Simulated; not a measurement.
# Preparing CaWO4 (I4_1/a) as a host crystal, part 3 of 3

Aim: the runs on the perfect crystal CaWO4 (I4_1/a) that a defect calculation needs first.

Plane-wave PAW DFT, PBEsol; single point of the host's primitive cell on a dense mesh (the session's first sound run).

So far: The starting structure; Primitive cell on a dense mesh; Self-consistent run; Defect free supercell relaxed from its symmetric sites.

## 5. Defect free supercell relaxed from displaced atoms

This step: plane-wave PAW DFT, PBEsol; relaxation of the defect-free supercell from random displacements, a test of the host's stability.

Input file pristine.rattled/input.yaml:

```yaml
crystal:
  lattice:
    - [-5.223041284, 5.223041284, 11.2548005346]
    - [5.223041284, -5.223041284, 11.2548005346]
    - [7.834561926, 7.834561926, -16.882200802]
  atoms:
    - { symbol: Ca, position: [0.125, 0.375, 0.1666666667] }
    - { symbol: Ca, position: [0.25, 0.25, 0.0] }
    - { symbol: W, position: [0.375, 0.125, 0.1666666667] }
    - { symbol: W, position: [0.0, 0.0, 0.0] }
    - { symbol: O, position: [0.0773572796, 0.3786522464, 0.0286547324] }
    - { symbol: O, position: [0.3356701478, 0.034375181, 0.3046786009] }
    - { symbol: O, position: [0.2976427204, 0.2463477536, 0.1380119343] }
    - { symbol: O, position: [0.0393298522, 0.090624819, 0.1953213991] }
    - { symbol: O, position: [0.2536522464, 0.4606701478, 0.0341966445] }
    - { symbol: O, position: [0.4093751809, 0.2023572796, 0.2991366888] }
    - { symbol: O, position: [0.1213477536, 0.1643298522, 0.1324700221] }
    - { symbol: O, position: [0.465624819, 0.4226427204, 0.2008633112] }
    - { symbol: Ca, position: [0.125, 0.375, 0.5] }
    - { symbol: Ca, position: [0.25, 0.25, 0.3333333333] }
    - { symbol: W, position: [0.375, 0.125, 0.5] }
    - { symbol: W, position: [0.0, 0.0, 0.3333333333] }
    - { symbol: O, position: [0.0773572796, 0.3786522464, 0.3619880657] }
    - { symbol: O, position: [0.3356701478, 0.034375181, 0.6380119343] }
    - { symbol: O, position: [0.2976427204, 0.2463477536, 0.4713452676] }
    - { symbol: O, position: [0.0393298522, 0.090624819, 0.5286547324] }
    - { symbol: O, position: [0.2536522464, 0.4606701478, 0.3675299779] }
    - { symbol: O, position: [0.4093751809, 0.2023572796, 0.6324700221] }
    - { symbol: O, position: [0.1213477536, 0.1643298522, 0.4658033555] }
    - { symbol: O, position: [0.465624819, 0.4226427204, 0.5341966445] }
    - { symbol: Ca, position: [0.125, 0.375, 0.8333333333] }
    - { symbol: Ca, position: [0.25, 0.25, 0.6666666667] }
    - { symbol: W, position: [0.375, 0.125, 0.8333333333] }
    - { symbol: W, position: [0.0, 0.0, 0.6666666667] }
    - { symbol: O, position: [0.0773572796, 0.3786522464, 0.6953213991] }
    - { symbol: O, position: [0.3356701478, 0.034375181, 0.9713452676] }
[... 108 atom lines left out ...]
    - { symbol: O, position: [0.7976427205, 0.7463477537, 0.8046786009] }
    - { symbol: O, position: [0.5393298522, 0.590624819, 0.8619880657] }
    - { symbol: O, position: [0.7536522463, 0.9606701478, 0.7008633112] }
    - { symbol: O, position: [0.909375181, 0.7023572795, 0.9658033555] }
    - { symbol: O, position: [0.6213477537, 0.6643298522, 0.7991366888] }
    - { symbol: O, position: [0.965624819, 0.9226427204, 0.8675299779] }
basis:
  ecutwfc: 420
  xc_grid: 2
hamiltonian:
  xc: pbesol
kpoints:
  mp_grid: { grid: [1, 1, 1] }
scf:
  occupations: { method: fermi_dirac, width: 0.01 }
  max_iter: 80
output:
  forces: true
relax:
  f_tol: 0.01
  max_steps: 120
  random_displacement: { amplitude: 0.08, seed: 57 }
checkpoint:
  write: "../pristine.rattled.run"
  compress: false
  write_wavefunctions: false
  write_every: 100000
```

Started as:

```bash
> dft run input.yaml --threads 4 --pin off --max-ram 15073MiB --backend cpu --events-out ev --progress --plain --runs-dir out
```

Numbers of over 12 decimals in the logs are rounded to 6 here.

What it wrote:

```text
[...]
Crystal: 144 atoms, lattice volume = 1842.197 Å³
Basis set: ecut = 420 eV, 36007 PW (Γ), exchange–correlation on 180×180×270 points (8 copies of the dense FFT grid, shifted against one another)
Bands: 720, of which v1, the nominal top of the filled ones, is band 576 counted from 1 (575 counted from 0)
Symmetry: 1 space group operations
k-points: 1
[...]
SCF iter   1: F=—  HF=-343182.964281 eV  |F-HF|=—  |Δ(HF+E_count)|=         —  Δρ=1.64e-2  dr2=4.37e0  ethr=1.77e-3  ⟨swp⟩=6.0  Hψ=3054  notcnv=0  defer=46
[...]
SCF iter   9: F=-343181.980888 eV  HF=-343181.980889 eV  |F-HF|=1.39e-6  |Δ(HF+E_count)|=   2.96e-6  Δρ=1.11e-5  dr2=2.28e-6  ethr=2.17e-10  ⟨swp⟩=4.0  Hψ=2070  notcnv=0
SCF 1 converged in 9 iterations: F = -343181.980888 eV  dr2 = 2.28e-6
[...]
relax step   1: F+E_penalty+E_count = -343181.98088755 eV  Δ(F+E_penalty+E_count) = +0.000e0 eV  max|allowed force component| = 8.960e0 eV/Å  Δτ_max = 0.0000 Å  (9 SCF iters, dr2 threshold 2.50e-6 eV, accepted)
[... the SCF cycles and remarks between the steps are left out from here to the last step ...]
relax step   2: F+E_penalty+E_count = -343189.62608035 eV  Δ(F+E_penalty+E_count) = -7.645e0 eV  max|allowed force component| = 1.640e0 eV/Å  Δτ_max = 0.1948 Å  (8 SCF iters, dr2 threshold 1.00e-4 eV, accepted)
relax step   3: F+E_penalty+E_count = -343191.35691746 eV  Δ(F+E_penalty+E_count) = -1.731e0 eV  max|allowed force component| = 5.048e-2 eV/Å  Δτ_max = 0.1659 Å  (7 SCF iters, dr2 threshold 1.00e-4 eV, accepted)
relax step   4: F+E_penalty+E_count = -343191.35693327 eV  Δ(F+E_penalty+E_count) = -1.581e-5 eV  max|allowed force component| = 5.057e-2 eV/Å  Δτ_max = 0.0000 Å  (5 SCF iters, accepted)
relax step   5: F+E_penalty+E_count = -343191.36764076 eV  Δ(F+E_penalty+E_count) = -1.071e-2 eV  max|allowed force component| = 8.059e-3 eV/Å  Δτ_max = 0.0214 Å  (9 SCF iters, dr2 threshold 1.60e-7 eV, accepted)
[...]
SCF iter   2: F=-343191.367641 eV  HF=-343191.367641 eV  |F-HF|=2.91e-9  |Δ(HF+E_count)|=   1.89e-5  Δρ=4.47e-7  dr2=4.36e-9  ethr=1.00e-12  ⟨swp⟩=2.0  Hψ=1300  notcnv=0
SCF 6 converged in 2 iterations: F = -343191.367641 eV  dr2 = 4.36e-9
relax step   6: F+E_penalty+E_count = -343191.36764076 eV  Δ(F+E_penalty+E_count) = -2.270e-9 eV  max|allowed force component| = 8.061e-3 eV/Å  Δτ_max = 0.0000 Å  (2 SCF iters, accepted)
SCF converged after 2 iterations
Free energy (F): -343191.367641 eV
[...]
Internal energy: -343191.367641 eV  (E = F + TS)
E sigma→0 (E₀):  -343191.367641 eV
Fermi energy:    9.478013 eV
[...]
--- Forces (eV/Å), atoms counted from 1 ---
  atom   1  Ca     0.00005857     0.00070760    -0.00471427
  atom   2  Ca    -0.00069660    -0.00088150     0.00302442
  atom   3  W      0.00255743     0.00217790     0.00031636
  atom   4  W     -0.00043631    -0.00393178    -0.00117975
  atom   5  O      0.00181177     0.00086297    -0.00077915
  atom   6  O     -0.00141679    -0.00136396    -0.00027990
  atom   7  O     -0.00197141    -0.00443189    -0.00037864
  atom   8  O      0.00124008     0.00154714     0.00100431
  atom   9  O     -0.00200951    -0.00266121     0.00068175
  atom  10  O     -0.00136300    -0.00043615     0.00231073
  atom  11  O     -0.00203246     0.00193095    -0.00288146
  atom  12  O     -0.00212285    -0.00216328     0.00173578
  atom  13  Ca    -0.00061556     0.00001315    -0.00165665
  atom  14  Ca     0.00059622     0.00058724     0.00274918
  atom  15  W     -0.00067144     0.00235387     0.00126455
  atom  16  W     -0.00065083    -0.00180953     0.00128407
  atom  17  O      0.00140329     0.00235039    -0.00066468
  atom  18  O     -0.00134516    -0.00184067    -0.00223989
  atom  19  O     -0.00182167    -0.00181691    -0.00031292
  atom  20  O      0.00038696     0.00114974     0.00057956
  atom  21  O     -0.00053387    -0.00339091    -0.00114132
  atom  22  O      0.00238839     0.00135642     0.00025466
  atom  23  O     -0.00166179     0.00137204    -0.00218877
  atom  24  O      0.00093403     0.00021294     0.00121003
  atom  25  Ca    -0.00081241     0.00243153    -0.00119228
  atom  26  Ca    -0.00036415     0.00125339     0.00266850
  atom  27  W     -0.00019589     0.00417571    -0.00025069
  atom  28  W     -0.00138233    -0.00275113     0.00005872
  atom  29  O     -0.00036354     0.00236242    -0.00082665
  atom  30  O     -0.00214399    -0.00292149     0.00064502
  atom  31  O     -0.00053046    -0.00806110     0.00060570
  atom  32  O     -0.00063157     0.00108176    -0.00073113
  atom  33  O     -0.00130244    -0.00098981    -0.00047934
  atom  34  O     -0.00047546     0.00008575    -0.00098049
  atom  35  O     -0.00072490     0.00045536    -0.00208274
  atom  36  O      0.00056441    -0.00189500     0.00102526
  atom  37  Ca     0.00060055     0.00077439    -0.00225195
  atom  38  Ca     0.00040328    -0.00011261     0.00314704
  atom  39  W     -0.00044769     0.00481019     0.00018815
  atom  40  W      0.00192407    -0.00344912     0.00078361
[...]
atom 133  Ca     0.00082098    -0.00051800    -0.00423896
  atom 134  Ca    -0.00138902    -0.00054227     0.00274694
  atom 135  W     -0.00081859     0.00238826    -0.00030669
  atom 136  W     -0.00118584    -0.00550560     0.00145295
  atom 137  O      0.00119648     0.00306761     0.00047527
  atom 138  O     -0.00090829    -0.00083574    -0.00067565
  atom 139  O     -0.00234437    -0.00177529     0.00015808
  atom 140  O      0.00354848     0.00079985    -0.00147695
  atom 141  O     -0.00079621    -0.00392594    -0.00144111
  atom 142  O      0.00126855     0.00294357    -0.00106284
  atom 143  O      0.00218324     0.00463603     0.00166664
  atom 144  O     -0.00224441    -0.00102659    -0.00075507
  max |Σ_I F_I| component: 4.77e-6 eV/Å
--- Relaxed structure (6 steps of the walk, 6 accepted, 0 SCFs on fresh bases) ---
  F+E_penalty+E_count = -343191.36764076 eV   max|allowed force component| = 8.061e-3 eV/Å
  atoms:
    - { symbol: Ca, position: [0.124854, 0.374993, 0.166427] }
    - { symbol: Ca, position: [0.249927, 0.249975, -0.000181] }
    - { symbol: W, position: [0.374915, 0.124945, 0.166490] }
    - { symbol: W, position: [-0.000109, 8.723546949464038e-5, -0.000285] }
    - { symbol: O, position: [0.077288, 0.378536, 0.028438] }
    - { symbol: O, position: [0.335480, 0.034320, 0.304403] }
    - { symbol: O, position: [0.297813, 0.246483, 0.138026] }
    - { symbol: O, position: [0.039075, 0.090576, 0.195017] }
    - { symbol: O, position: [0.253403, 0.460755, 0.034037] }
    - { symbol: O, position: [0.409263, 0.202126, 0.298914] }
    - { symbol: O, position: [0.121318, 0.164406, 0.132292] }
    - { symbol: O, position: [0.465513, 0.422488, 0.200653] }
    - { symbol: Ca, position: [0.124783, 0.374999, 0.499767] }
    - { symbol: Ca, position: [0.249778, 0.249964, 0.333046] }
    - { symbol: W, position: [0.374850, 0.124949, 0.499736] }
    - { symbol: W, position: [-0.000205, 1.1378584542781622e-5, 0.332981] }
    - { symbol: O, position: [0.077258, 0.378636, 0.361812] }
    - { symbol: O, position: [0.335459, 0.034370, 0.637689] }
    - { symbol: O, position: [0.297630, 0.246439, 0.471225] }
    - { symbol: O, position: [0.039129, 0.090556, 0.528391] }
    - { symbol: O, position: [0.253502, 0.460791, 0.367363] }
    - { symbol: O, position: [0.409198, 0.202198, 0.632171] }
    - { symbol: O, position: [0.121205, 0.164330, 0.465573] }
    - { symbol: O, position: [0.465406, 0.422407, 0.533870] }
    - { symbol: Ca, position: [0.124775, 0.374981, 0.833094] }
    - { symbol: Ca, position: [0.249795, 0.249983, 0.666403] }
    - { symbol: W, position: [0.374901, 0.124969, 0.833150] }
    - { symbol: W, position: [-7.527916442401361e-5, 4.726104840896417e-5, 0.666395] }
    - { symbol: O, position: [0.077270, 0.378643, 0.695183] }
    - { symbol: O, position: [0.335584, 0.034339, 0.971168] }
    - { symbol: O, position: [0.297838, 0.246499, 0.804694] }
    - { symbol: O, position: [0.039239, 0.090621, 0.861780] }
    - { symbol: O, position: [0.253445, 0.460779, 0.700689] }
    - { symbol: O, position: [0.409328, 0.202233, 0.965630] }
    - { symbol: O, position: [0.121422, 0.164326, 0.798971] }
    - { symbol: O, position: [0.465515, 0.422465, 0.867296] }
    - { symbol: Ca, position: [0.124701, 0.874909, 0.166257] }
    - { symbol: Ca, position: [0.249742, 0.749901, -0.000375] }
    - { symbol: W, position: [0.374791, 0.625047, 0.166355] }
    - { symbol: W, position: [-0.000153, 0.499824, -0.000301] }
    - { symbol: O, position: [0.077028, 0.878654, 0.028262] }
    - { symbol: O, position: [0.335466, 0.534324, 0.304447] }
    - { symbol: O, position: [0.297317, 0.746365, 0.137638] }
    - { symbol: O, position: [0.039214, 0.590587, 0.195025] }
    - { symbol: O, position: [0.253367, 0.960740, 0.033964] }
    - { symbol: O, position: [0.409088, 0.702322, 0.298759] }
    - { symbol: O, position: [0.121033, 0.664251, 0.132082] }
    - { symbol: O, position: [0.465400, 0.922421, 0.200469] }
    - { symbol: Ca, position: [0.124726, 0.874871, 0.499590] }
    - { symbol: Ca, position: [0.249763, 0.749951, 0.332961] }
    - { symbol: W, position: [0.374849, 0.625101, 0.499707] }
    - { symbol: W, position: [-0.000148, 0.499899, 0.333061] }
    - { symbol: O, position: [0.076953, 0.878558, 0.361512] }
    - { symbol: O, position: [0.335448, 0.534314, 0.637762] }
    - { symbol: O, position: [0.297449, 0.746458, 0.471032] }
    - { symbol: O, position: [0.039112, 0.590635, 0.528398] }
    - { symbol: O, position: [0.253293, 0.960743, 0.367211] }
    - { symbol: O, position: [0.409117, 0.702320, 0.632086] }
    - { symbol: O, position: [0.121104, 0.664302, 0.465474] }
    - { symbol: O, position: [0.465374, 0.922648, 0.533787] }
    - { symbol: Ca, position: [0.124777, 0.874943, 0.832991] }
    - { symbol: Ca, position: [0.249760, 0.749951, 0.666305] }
    - { symbol: W, position: [0.374851, 0.625052, 0.833041] }
    - { symbol: W, position: [-0.000209, 0.499915, 0.666433] }
[...]
- { symbol: Ca, position: [0.624864, 0.374829, 0.166417] }
    - { symbol: Ca, position: [0.749838, 0.249829, -0.000281] }
    - { symbol: W, position: [0.874764, 0.124793, 0.166374] }
    - { symbol: W, position: [0.499790, -0.000190, -0.000386] }
[...]
- { symbol: Ca, position: [0.624814, 0.374780, 0.499725] }
    - { symbol: Ca, position: [0.749859, 0.249805, 0.333081] }
    - { symbol: W, position: [0.874802, 0.124723, 0.499713] }
    - { symbol: W, position: [0.499732, -0.000233, 0.332922] }
[...]
- { symbol: Ca, position: [0.624820, 0.374883, 0.833056] }
    - { symbol: Ca, position: [0.749865, 0.249825, 0.666374] }
    - { symbol: W, position: [0.874897, 0.124865, 0.833097] }
    - { symbol: W, position: [0.499715, -0.000118, 0.666228] }
[...]
- { symbol: Ca, position: [0.624835, 0.874729, 0.166297] }
    - { symbol: Ca, position: [0.749777, 0.749813, -0.000395] }
    - { symbol: W, position: [0.874820, 0.624849, 0.166277] }
    - { symbol: W, position: [0.499720, 0.499682, -0.000346] }
[...]
- { symbol: Ca, position: [0.624806, 0.874847, 0.499651] }
    - { symbol: Ca, position: [0.749780, 0.749801, 0.332954] }
    - { symbol: W, position: [0.874720, 0.624845, 0.499645] }
    - { symbol: W, position: [0.499765, 0.499679, 0.333019] }
[...]
- { symbol: O, position: [0.753426, 0.960379, 0.367123] }
    - { symbol: O, position: [0.909056, 0.702293, 0.632122] }
    - { symbol: O, position: [0.621092, 0.664002, 0.465348] }
    - { symbol: O, position: [0.965432, 0.922569, 0.533828] }
    - { symbol: Ca, position: [0.624806, 0.874842, 0.832957] }
    - { symbol: Ca, position: [0.749790, 0.749902, 0.666335] }
    - { symbol: W, position: [0.874657, 0.624892, 0.832906] }
    - { symbol: W, position: [0.499728, 0.499704, 0.666298] }
    - { symbol: O, position: [0.576908, 0.878421, 0.694776] }
    - { symbol: O, position: [0.835508, 0.534201, 0.971034] }
    - { symbol: O, position: [0.797274, 0.746211, 0.804211] }
    - { symbol: O, position: [0.539125, 0.590440, 0.861564] }
    - { symbol: O, position: [0.753455, 0.960581, 0.700530] }
    - { symbol: O, position: [0.909019, 0.702297, 0.965377] }
    - { symbol: O, position: [0.621062, 0.664019, 0.798625] }
    - { symbol: O, position: [0.965455, 0.922712, 0.867203] }
```

The job ended after 3.3 min (4 threads of Arm Neoverse V1, shared host; peak memory 3.5 GiB; 13 min of CPU time).

The steps of the relaxation:

| step | energy less that of the first step (eV) | largest force component (eV/Å) |
| --- | --- | --- |
| 1 | 0.0000 | 8.9597 |
| 2 | -7.6452 | 1.6395 |
| 3 | -9.3760 | 0.0505 |
| 4 | -9.3760 | 0.0506 |
| 5 | -9.3868 | 0.0081 |
| 6 | -9.3868 | 0.0081 |

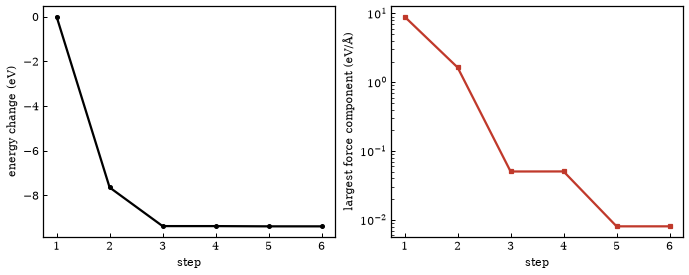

Energy and largest force along the relaxation.

The relaxation ends 65 meV an atom lower than the displaced start, with a largest force component of 0.0081 eV/Å.

## 6. Summary of results

| Quantity | Value |
| --- | --- |
| supercell relaxed in its symmetry less the displaced and relaxed one | 0.000 eV |
| energy an atom at the zone centre alone less that on the dense mesh | 0.000 eV |

**Reading.** Step 5: The energy fell by 9.387 eV from the randomly displaced start; the atoms end within 0.005 Å of the sites as typed, once the mean shift is taken out. The displaced cell ends within 0.01 eV of the symmetric one relaxed in its symmetry, so no lower structure shows in this supercell. All at zero temperature.

[Logs are printed without paths, hosts, clocks, repeated set-up lines and the standing remarks that a program may print on its own settings, such as how far it seeks lower states.]

[Hosts, paths, dates, database ids (printed as entryN), source tags and the programs' standing remarks are cut or masked in the printed files.]

[Runs of the host that timed out are not shown.]

[For some hosts the program warned that the k-mesh of the response run may be too coarse for force constants and the static dielectric constant; such warnings are not always shown.]
